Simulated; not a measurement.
# Gold: reflectivity from infrared to ultraviolet

Gold (Au), space group Fm3̄m (No. 225), a = 4.083 Å. The program computed the response with PBEsol, from independent transitions between the bands, on a mesh of 18 × 18 × 18 k-points with the bands interpolated in between. The carriers enter as a Drude term with a damping of 0.05 eV, which is set by hand.

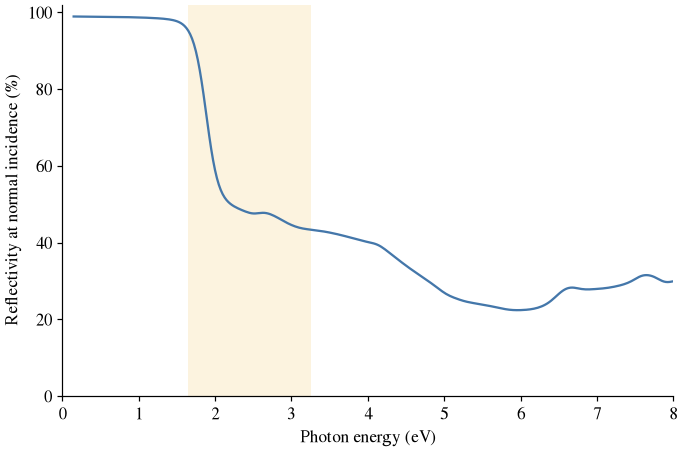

At 0.5 eV the metal reflects 99 % of the light. Within the visible range (shaded) the value runs between 43 and 95 %. Reflectivity falls under one half at 2.2 eV. The carriers alone would have a plasma energy of 8.9 eV; transitions between bands shape the curve as well. The steepest fall, near 1.9 eV, comes with transitions from the filled d bands. PBEsol puts these too close to the Fermi level, so a measured curve falls at a higher energy.

Local fields are left out. Spin–orbit coupling, sizeable for Au, isn't included.

Measured cost: 6.6 s on 4 threads of Arm Neoverse V2, shared host (SCF, optical response and bands, PBEsol, Au, 1 atom, k-mesh 12×12×12, cutoff 420 eV, dense mesh 18×18×18).
